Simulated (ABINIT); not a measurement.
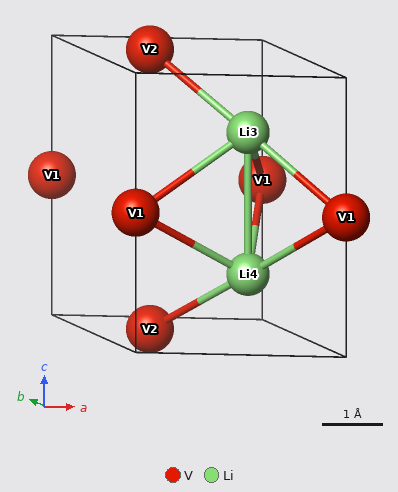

The structure (ball-and-stick view of the cell of the calculation, seen slightly off an axis; atoms are numbered from 1 in the order of the input). An atom can appear more than once, as a periodic image. Near neighbours in the periodic cell (some may lie outside the picture): V has 6 Li at 2.38 to 2.39 Å; Li has 2 Li at 2.36 to 2.43 Å and 6 V at 2.38 to 2.39 Å.

# Hubbard response calculation, with input and output: LiV (part 1 of 3)

The run: hubbard response calculation of LiV (P-6m2, 4 atoms in the cell). Method and program: Kohn-Sham DFT of a periodic cell, LDA, DFT+U, JTH PAW LDA v2.0, spin-polarised (ABINIT 10.8.3).

The structure was made by swapping elements on the sites of another compound; it need not be a known phase.

**What the program printed**
```
.Version 10.8.3 of ABINIT
 DATASET    1 : space group P1 (#  1); Bravais aP (primitive triclinic)
================================================================================
 Values of the parameters that define the memory need for DATASET  1.
     intxc =       0    ionmov =       0      iscf =      17    lmnmax =      18
     lnmax =       6     mgfft =      30  mpssoang =       3    mqgrid =    3001
     natom =       4  nloc_mem =       2    nspden =       2   nspinor =       1
    nsppol =       2      nsym =       1    n1xccc =       1    ntypat =       2
    occopt =       6   xclevel =       1
       mpw =         831          nfft =       17280          nkpt =          26
 PAW method is used; the additional fine FFT grid is defined by:
   mgfftf=        45    nfftf =     46080
================================================================================
================================================================================

 DATASET    2 : space group P1 (#  1); Bravais aP (primitive triclinic)
================================================================================
 Values of the parameters that define the memory need for DATASET  2.
     intxc =       0    ionmov =       0      iscf =      17    lmnmax =      18
     lnmax =       6     mgfft =      30  mpssoang =       3    mqgrid =    3001
     natom =       4  nloc_mem =       2    nspden =       2   nspinor =       1
    nsppol =       2      nsym =       1    n1xccc =       1    ntypat =       2
    occopt =       6   xclevel =       1
       mpw =         831          nfft =       17280          nkpt =          26
 PAW method is used; the additional fine FFT grid is defined by:
   mgfftf=        45    nfftf =     46080
================================================================================
================================================================================

--------------------------------------------------------------------------------
------------- Echo of variables that govern the present computation ------------
--------------------------------------------------------------------------------
 -outvars: echo values of preprocessed input variables --------
            acell      6.7461445551E+00  6.7461445543E+00  9.0685265751E+00 Bohr
              amu      5.09415000E+01  6.94100000E+00
         atvshift1      -0.00367   -0.00367   -0.00367   -0.00367   -0.00367
                        -0.00367   -0.00367   -0.00367   -0.00367   -0.00367
                         0.00000    0.00000    0.00000    0.00000    0.00000
                         0.00000    0.00000    0.00000    0.00000    0.00000
                         0.00000    0.00000    0.00000    0.00000    0.00000
                         0.00000    0.00000    0.00000    0.00000    0.00000
                         0.00000    0.00000    0.00000    0.00000    0.00000
                         0.00000    0.00000    0.00000    0.00000    0.00000
         atvshift2       0.00367    0.00367    0.00367    0.00367    0.00367
                         0.00367    0.00367    0.00367    0.00367    0.00367
                         0.00000    0.00000    0.00000    0.00000    0.00000
                         0.00000    0.00000    0.00000    0.00000    0.00000
                         0.00000    0.00000    0.00000    0.00000    0.00000
                         0.00000    0.00000    0.00000    0.00000    0.00000
                         0.00000    0.00000    0.00000    0.00000    0.00000
                         0.00000    0.00000    0.00000    0.00000    0.00000
           diemix      4.50000000E-01
             ecut      1.30000000E+01 Hartree
           irdwfk           1
              ixc           7
           jdtset        1    2
           kptopt           2
         kptrlatt        4    0    0      0    4    0      0    0    3
          kptrlen      2.69845782E+01
            lpawu           2      -1
         macro_uj        1
            natom           4
            nband          21
        natvshift        5
           ndtset           2
            ngfft          24      24      30
          ngfftdg          32      32      45
             nkpt          26
           nspden           2
           nsppol           2
            nstep         120
             nsym           1
           ntypat           2
           occopt           6
        pawecutdg      2.60000000E+01 Hartree
           pawujv1    -3.6749322176E-03 Hartree
           pawujv2     3.6749322176E-03 Hartree
           prtden           0
        prtebands           0
           prteig           0
            prtwf           0
            rprim      1.0000000000E+00  0.0000000000E+00  0.0000000000E+00
                      -5.0000000010E-01  8.6602540380E-01  0.0000000000E+00
                       0.0000000000E+00  0.0000000000E+00  1.0000000000E+00
          spgroup           1
           spinat      0.0000000000E+00  0.0000000000E+00  2.0000000000E+00
                       0.0000000000E+00  0.0000000000E+00  2.0000000000E+00
                       0.0000000000E+00  0.0000000000E+00  0.0000000000E+00
                       0.0000000000E+00  0.0000000000E+00  0.0000000000E+00
           tolvrs      1.00000000E-09
           tsmear      4.99790782E-03 Hartree
            typat      1  1  2  2
          usepawu           1
           useylm           1
           xangst      0.0000000000E+00  0.0000000000E+00  2.3994287984E+00
                      -9.6879594921E-11  2.0610861654E+00  0.0000000000E+00
                       1.7849529787E+00  1.0305430827E+00  3.6168990667E+00
                       1.7849529787E+00  1.0305430827E+00  1.1819585301E+00
            xcart      0.0000000000E+00  0.0000000000E+00  4.5342632875E+00
                      -1.8307590159E-10  3.8948883745E+00  0.0000000000E+00
                       3.3730722775E+00  1.9474441872E+00  6.8349486610E+00
                       3.3730722775E+00  1.9474441872E+00  2.2335779141E+00
             xred      0.0000000000E+00  0.0000000000E+00  5.0000000000E-01
                       3.3333333333E-01  6.6666666667E-01  0.0000000000E+00
                       6.6666666667E-01  3.3333333333E-01  7.5370002000E-01
                       6.6666666667E-01  3.3333333333E-01  2.4629998000E-01
            znucl       23.00000    3.00000

================================================================================

 chkinp: Checking input parameters for consistency, jdtset=   1.

 chkinp: Checking input parameters for consistency, jdtset=   2.

================================================================================
== DATASET  1 ==================================================================

--- !DatasetInfo
iteration_state: {dtset: 1, }
dimensions: {natom: 4, nkpt: 26, mband: 21, nsppol: 2, nspinor: 1, nspden: 2, mpw: 831, }
cutoff_energies: {ecut:  13.0, pawecutdg:  26.0, }
electrons: {nelect:   3.20000000E+01, charge:   0.00000000E+00, occopt:   6.00000000E+00, tsmear:   4.99790782E-03, }
meta: {optdriver: 0, ionmov: 0, optcell: 0, iscf: 17, paral_kgb: 0, }
...

 Exchange-correlation functional for the present dataset will be:
  LDA: Perdew-Wang 92 LSD fit to Ceperley-Alder data - ixc=7
  J.P.Perdew and Y.Wang, PRB 45, 13244 (1992)

 Real(R)+Recip(G) space primitive vectors, cartesian coordinates (Bohr,Bohr^-1):
 R(1)=  6.7461446  0.0000000  0.0000000  G(1)=  0.1482328  0.0855823  0.0000000
 R(2)= -3.3730723  5.8423326  0.0000000  G(2)=  0.0000000  0.1711645  0.0000000
 R(3)=  0.0000000  0.0000000  9.0685266  G(3)=  0.0000000  0.0000000  0.1102715
 Unit cell volume ucvol=  3.5741983E+02 bohr^3
 Angles (23,13,12)=  9.00000000E+01  9.00000000E+01  1.20000000E+02 degrees

 Coarse grid specifications (used for wave-functions):

 getcut: wavevector=  0.0000  0.0000  0.0000  ngfft=  24  24  30
         ecut(hartree)=     13.000   => boxcut(ratio)=   2.03820

 Fine grid specifications (used for densities):

 getcut: wavevector=  0.0000  0.0000  0.0000  ngfft=  32  32  45
         ecut(hartree)=     26.000   => boxcut(ratio)=   2.06653

--- Pseudopotential description ------------------------------------------------
- pspini: atom type   1  psp file is ./V.LDA_PW-JTH.xml
 Pseudopotential format is: paw10
 basis_size (lnmax)=  6 (lmn_size= 18), orbitals=   0   0   1   1   2   2
 Spheres core radius: rc_sph= 2.21062609
 Shapefunction is BESSEL type: shapef(r,l)=aa(1,l)*jl(q(1,l)*r)+aa(2,l)*jl(q(2,l)*r)
 Radius for shape functions =  2.01138968
 Compensation charge density is not taken into account in XC energy/potential

- pspini: atom type   2  psp file is ./Li.LDA_PW-JTH.xml
 Pseudopotential format is: paw10
 basis_size (lnmax)=  5 (lmn_size=  9), orbitals=   0   0   0   1   1
 Spheres core radius: rc_sph= 1.60264751
 Shapefunction is BESSEL type: shapef(r,l)=aa(1,l)*jl(q(1,l)*r)+aa(2,l)*jl(q(2,l)*r)
 Radius for shape functions =  1.30023672
 Compensation charge density is not taken into account in XC energy/potential

   1.77505447E+03                                ecore*ucvol(ha*bohr**3)
--------------------------------------------------------------------------------

-inwffil : will read wavefunctions from disk file runi_DS1_WFK

 ******************************************
 DFT+U Method used: FLL
 ******************************************

================================================================================

--- !BeginCycle
iteration_state: {dtset: 1, }
solver: {iscf: 17, nstep: 120, nline: 4, wfoptalg: 10, }
tolerances: {tolvrs: 1.00E-09, }
...

     iter   Etot(hartree)      deltaE(h)  residm     nres2   difmagsph maxmagsph
 ETOT  1  -158.94193044971    -1.589E+02 7.570E-05 2.438E-01 9.812E-01 9.812E-01
 ETOT  2  -158.94994930527    -8.019E-03 5.851E-04 9.079E+00 1.334E-01 1.052E+00
 ETOT  3  -158.94145231897     8.497E-03 2.466E-03 8.408E-03 1.100E-01 9.952E-01
 ETOT  4  -158.94171290793    -2.606E-04 1.597E-04 7.472E-04 3.360E-03 9.951E-01
 ETOT  5  -158.94171478550    -1.878E-06 6.361E-05 2.428E-03 1.017E-03 9.962E-01
 ETOT  6  -158.94171308058     1.705E-06 1.494E-05 2.970E-04 1.453E-03 9.953E-01
 ETOT  7  -158.94171280852     2.721E-07 1.386E-05 6.961E-06 1.081E-03 9.948E-01
 ETOT  8  -158.94171281396    -5.446E-09 7.799E-06 9.386E-06 3.584E-04 9.945E-01
 ETOT  9  -158.94171281639    -2.425E-09 1.260E-05 9.200E-06 1.432E-04 9.943E-01
 ETOT 10  -158.94171281877    -2.387E-09 8.501E-06 2.523E-06 3.762E-04 9.939E-01
 ETOT 11  -158.94171281789     8.847E-10 1.317E-05 1.892E-06 3.098E-05 9.940E-01
 ETOT 12  -158.94171281503     2.860E-09 8.813E-06 3.373E-06 1.498E-04 9.941E-01
 ETOT 13  -158.94171281132     3.710E-09 1.364E-05 1.185E-06 2.243E-04 9.943E-01
 ETOT 14  -158.94171278480     2.652E-08 9.383E-06 9.892E-07 1.799E-03 9.959E-01
 ETOT 15  -158.94171275437     3.043E-08 1.647E-05 3.480E-06 2.700E-03 9.984E-01
 ETOT 16  -158.94171275112     3.243E-09 9.395E-06 7.185E-07 8.992E-04 9.991E-01
 ETOT 17  -158.94171272988     2.124E-08 2.082E-05 1.640E-07 3.747E-03 1.003E+00
 ETOT 18  -158.94171273917    -9.282E-09 8.677E-06 1.041E-07 1.685E-03 1.001E+00
 ETOT 19  -158.94171273703     2.139E-09 2.281E-05 7.165E-08 1.272E-03 1.002E+00
 ETOT 20  -158.94171273818    -1.156E-09 9.157E-06 5.827E-09 4.534E-04 1.003E+00
 ETOT 21  -158.94171273830    -1.186E-10 2.320E-05 3.933E-09 2.690E-05 1.003E+00
 ETOT 22  -158.94171273832    -1.404E-11 9.362E-06 6.561E-09 1.323E-05 1.003E+00
 ETOT 23  -158.94171273827     4.286E-11 2.293E-05 8.604E-10 1.244E-04 1.003E+00

 At SCF step   23       nres2   =  8.60E-10 < tolvrs=  1.00E-09 =>converged.

 Cartesian components of stress tensor (hartree/bohr^3)
  sigma(1 1)= -4.80463641E-05  sigma(3 2)= -1.55097887E-10
  sigma(2 2)= -4.80463979E-05  sigma(3 1)=  3.29534878E-10
  sigma(3 3)=  1.15882895E-06  sigma(2 1)=  4.57790415E-11

--- !ResultsGS
iteration_state: {dtset: 1, }
comment   : Summary of ground state results
lattice_vectors:
- [  6.7461446,   0.0000000,   0.0000000, ]
- [ -3.3730723,   5.8423326,   0.0000000, ]
- [  0.0000000,   0.0000000,   9.0685266, ]
lattice_lengths: [   6.74614,    6.74614,    9.06853, ]
lattice_angles: [ 90.000,  90.000, 120.000, ] # degrees, (23, 13, 12)
lattice_volume:   3.5741983E+02
convergence: {deltae:  4.286E-11, res2:  8.604E-10, residm:  2.293E-05, diffor: null, }
etotal    :  -1.58941713E+02
entropy   :   0.00000000E+00
fermie    :   1.89614086E-01
cartesian_stress_tensor: # hartree/bohr^3
- [ -4.80463641E-05,   4.57790415E-11,   3.29534878E-10, ]
- [  4.57790415E-11,  -4.80463979E-05,  -1.55097887E-10, ]
- [  3.29534878E-10,  -1.55097887E-10,   1.15882895E-06, ]
pressure_GPa:   9.3102E-01
xred      :
- [  0.0000E+00,   0.0000E+00,   5.0000E-01,  V]
- [  3.3333E-01,   6.6667E-01,   0.0000E+00,  V]
- [  6.6667E-01,   3.3333E-01,   7.5370E-01, Li]
- [  6.6667E-01,   3.3333E-01,   2.4630E-01, Li]
cartesian_forces: # hartree/bohr
- [ -1.10082436E-08,  -2.76344371E-08,  -2.50847012E-09, ]
- [  2.74603626E-09,   5.06195793E-09,  -3.87338405E-10, ]
- [  2.29030944E-08,   2.51254312E-10,  -3.86589971E-03, ]
- [ -1.46408871E-08,   2.23212248E-08,   3.86590260E-03, ]
force_length_stats: {min:   5.77184236E-09, max:   3.86590260E-03, mean:   1.93295948E-03, }
...

 Integrated electronic and magnetization densities in atomic spheres:
```

The ABINIT run behind this (4 atoms in its input) took 92 s on one thread of AMD EPYC 9R45 (Zen 5). The host was shared with other jobs, which can slow a run.
